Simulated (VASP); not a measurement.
# Iridium: pressure against volume, fitted and tested on a withheld row

System: Iridium, 1 Ir in the cell, space group Fm-3m. From the study “Iridium under strain”.

Method: PBE; plane waves and PAW (Ir) (VASP 6.6.1). Settings shared by all rows: PAW datasets (Ir), PAW release PBE 64, 17×17×17 k-mesh, ENCUT 400 eV, ISMEAR -1, SIGMA 0.05 eV. Spin-orbit coupling is left out, and with elements this heavy it would split and shift bands near the Fermi level.

Each row is one run; the cell is scaled evenly and the fractional positions agree within 0.0002.

Results; the value marked ? is withheld:

```
volume (Å³/atom)  pressure (GPa)
          13.017           50.46
          13.583           27.65
          14.149               ?
          14.715           -4.50
          15.281          -15.62
```

Choose a law, fit it, and give the withheld pressure (volume = 14.149 Å³/atom).

**Law.** The bulk modulus is B = −dP/d ln V, and it changes with volume, so the pressure is fitted as a parabola in u = ln(V/14.149). In symbols, P = c0 + c1 u + c2 u², with pressure in GPa.

**Fit.** Least squares on 4 rows gives c0 = 9.6253, c1 = -404.486 and c2 = 1010.01.

| volume (Å³/atom) | u | computed | fit | computed − fit |
| --- | --- | --- | --- | --- |
| 13.017 | -0.083388 | 50.46 | 50.378 | 0.082 |
| 13.583 | -0.040825 | 27.65 | 27.822 | -0.172 |
| 14.715 | 0.039223 | -4.50 | -4.686 | 0.186 |
| 15.281 | 0.076966 | -15.62 | -15.523 | -0.097 |

At V = 14.149, where u = 0, the slope gives B = −dP/d ln V = 404 GPa. The fit crosses zero pressure at u = 0.0254, V = 14.51 Å³/atom.

**Prediction.** At volume = 14.149 Å³/atom, u = 0, so the law predicts 9.625 GPa. The computed value is 9.67 GPa, 0.045 above the prediction. The row lies between fitted rows, so this is an interpolation.

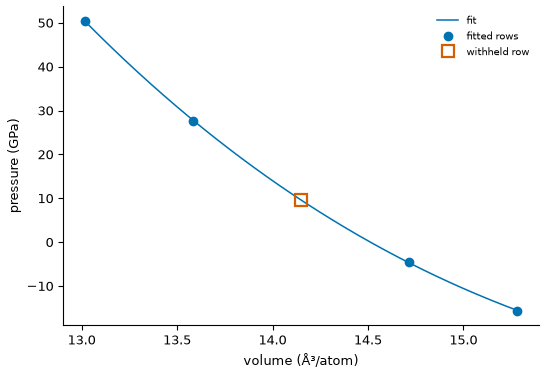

The rows, the fitted law and the withheld row.

Measured cost of this study's runs, whether or not they are used above (VASP, SCF and bands, PBE, Ir, 1 atom, k-mesh 17×17×17, cutoff 400 eV): 5 runs, 15 to 17 s each, on 2 MPI ranks of Intel Xeon Platinum 8375C at 2.90GHz (Ice Lake), shared host.

[Lines on the potential files, build, host, timing and source positions are cut from VASP's logs without a mark.]

[Logs are printed without paths, hosts, clocks, repeated set-up lines and the standing remarks that a program may print on its own settings, such as how far it seeks lower states.]

[Hosts, paths, dates, database ids (printed as entryN), source tags and the programs' standing remarks are cut or masked in the printed files.]

[A measured line is paired with the nearest computed mode of its activity, which favours agreement.]

[In band tables of VASP the shares of atoms and orbitals are scaled to a sum of 1 inside the atoms' spheres.]
